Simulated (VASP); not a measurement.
# How the atoms of PdTe₂ vibrate

PdTe₂, trigonal, space group P3̄m1 (No. 164); a = 4.074 Å and c = 5.210 Å. The arrows show how the atoms move in two of the vibrations at the zone centre; half a period later all arrows turn round. Modes computed with r²SCAN in VASP (9 × 9 × 8 k-points), at the computed lattice constants.

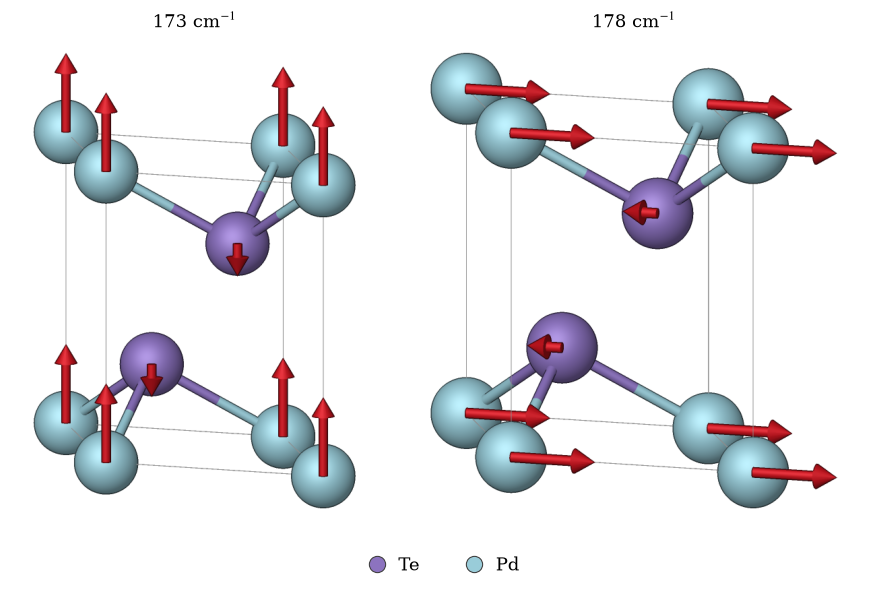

The mode at 173 cm⁻¹: Pd has 71 % of the kinetic energy. The mode at 178 cm⁻¹ is twofold, so the motion can also point elsewhere; in it Pd has 71 % of the kinetic energy.

Measured cost: 6 min on 4 MPI ranks of Intel Xeon 6975P-C (Granite Rapids), shared host (VASP, finite displacements, r2SCAN, Te2Pd, 3 atoms, k-mesh 9×9×8, cutoff 450 eV).
